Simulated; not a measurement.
# H₃O (doublet): inputs that go wrong at distance H1–H2 along a hydrogen transfer = 0.745 Å

2 inputs are run for H₃O (doublet) as typed; the log has to tell whether the result can be used and what must change.

Computed with an electronic-structure code, Gaussian basis. Level: the settings change from run to run.

23 further runs of the same task are left out: 23 set aside as unsound or not needed.

## (1) The system

The geometry derives from fragments relaxed apart (PBE0/def2-TZVP) and kept rigid, so it is no stationary point. A hydrogen atom is moved between rigid fragments.

4 atoms, charge 0, spin multiplicity 2.

Atoms are counted from 1 here; the program's logs count them from 0.

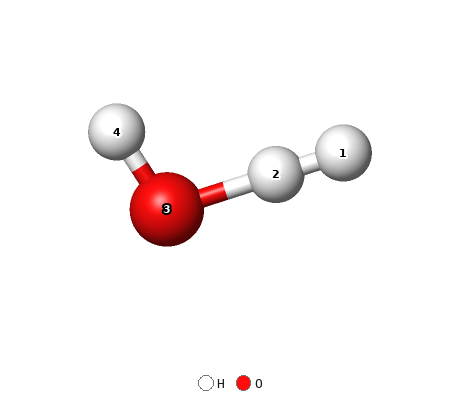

The geometry (hydrogen white, oxygen red); atoms are numbered from 1 in the order of the file.

Coordinates:

```xyz
4

H    -1.7980    0.0498    0.0000
H    -1.0530    0.0498    0.0000
O     0.1540    0.0498    0.0000
H     0.4059   -0.8901    0.0000
```

## (2) Input 1

The input, in.yaml:

```yaml
crystal:
  periodic: [false, false, false]
  atoms:
    - {symbol: H, position_ang: [-1.797966, 0.049803, 0.000000]}
    - {symbol: H, position_ang: [-1.052966, 0.049803, 0.000000]}
    - {symbol: O, position_ang: [0.154034, 0.049803, 0.000000]}
    - {symbol: H, position_ang: [0.405893, -0.890147, 0.000000]}
basis:
  gaussian: {orbitals: 6-31G}
magnetization: {spin_polarized: false, initial_magnetization: 1}
correlation: {active_space: {window: {electrons: 3, orbitals: 3}, states: [{multiplicity: 2, irrep: Sigma, weights: [1]}]}}
```

Launch:

```
> dft run in.yaml --threads 1 --pin off --events-out ev --progress --plain --max-ram 2393MiB
```

The log of the run:

```text
Functional definition: HF
  name "HF"
  cite "Fock, Z. Phys. 61, 126 (1930) doi:10.1007/BF01340294"
  parent pbe
  exchange = exact_x
  correlation = 0
268 factors; integrals over basis functions are off by at most 3.7e-8 eV
mean field evaluation 1: about -2078.0284 eV, gradient 2.4e1 eV
mean field evaluation 2: about -2078.0306 eV, gradient 2.4e1 eV
mean field evaluation 4: about -2079.7100 eV, gradient 2.0e0 eV
mean field evaluation 8: about -2079.8409 eV, gradient 1.2e-1 eV
mean field evaluation 16: about -2078.8673 eV, gradient 2.1e-1 eV
mean field evaluation 32: about -2079.8391 eV, gradient 8.1e-1 eV
mean field -2079.84127381 eV, -76.4327570453 hartree, gradient 2.5e-6 eV, S^2 0.750000; 6 other end points of the search recorded, 0 dependent functions left out
reference -2079.84127381 eV, -76.4327570453 hartree; 6, 5 occupied and 9, 10 virtual orbitals, 268 factors
Error: the irrep Sigma is not accepted for these orbitals, which take A', A'', or 1 to 2
```

Run time: 0.06 s. Hardware: 1 thread of Intel Xeon 6975P-C, shared host.

**Diagnosis.** The run stopped with an error. The symmetry label isn't in the molecule's group. To mend it, name an irrep that the log lists.

## (3) Input 2

The input, in.yaml:

```yaml
crystal:
  periodic: [false, false, false]
  atoms:
    - {symbol: H, position_ang: [-1.797966, 0.049803, 0.000000]}
    - {symbol: H, position_ang: [-1.052966, 0.049803, 0.000000]}
    - {symbol: O, position_ang: [0.154034, 0.049803, 0.000000]}
    - {symbol: H, position_ang: [0.405893, -0.890147, 0.000000]}
basis:
  gaussian: {orbitals: cc-pVTZ-DK}
magnetization: {spin_polarized: false, initial_magnetization: 1}
correlation: {active_space: {ras: {orbitals: [4, 1, 66], electrons: 9, max_holes: 2, max_particles: 2}, fixed_orbitals: true}}
output: {forces: true}
```

Same command.

The log of the run:

```text
Functional definition: HF
  name "HF"
  cite "Fock, Z. Phys. 61, 126 (1930) doi:10.1007/BF01340294"
  parent pbe
  exchange = exact_x
  correlation = 0
408 factors; integrals over basis functions are off by at most 1.5e-3 eV
mean field evaluation 1: about -2081.0931 eV, gradient 2.6e1 eV
mean field evaluation 2: about -2081.0959 eV, gradient 2.6e1 eV
mean field evaluation 4: about -2082.8384 eV, gradient 2.1e0 eV
mean field evaluation 8: about -2082.9480 eV, gradient 2.5e-1 eV
mean field evaluation 16: about -2081.9451 eV, gradient 9.5e-4 eV
mean field evaluation 32: about -2082.9413 eV, gradient 7.8e-1 eV
mean field -2082.94916539 eV, -76.5469699544 hartree, gradient 9.2e-6 eV, S^2 0.750000; 6 other end points of the search recorded, 0 dependent functions left out
reference -2082.94916539 eV, -76.5469699544 hartree; 6, 5 occupied and 66, 67 virtual orbitals, 408 factors
Error: with vectors over 94732 determinants and the model space of their search the run needs 2.51 GiB of the host's memory, and 2.33 GiB are given
refused for memory
```

Run time: 0.48 s. Hardware: 1 thread of Intel Xeon 6975P-C, shared host.

What is wrong: The program refused it for memory. The method needs more than --max-ram allows. Cure: a smaller space or basis, or more memory.

## (4) Summary

```
input              level                ended                                             cause    time
    1  CASSCF(3,3)/6-31G  stopped by an error  the symmetry label isn't in the molecule's group  0.06 s
    2    CISD/cc-pVTZ-DK        out of memory       the method needs more than --max-ram allows  0.48 s
```

1 stopped by an error, 1 out of memory.
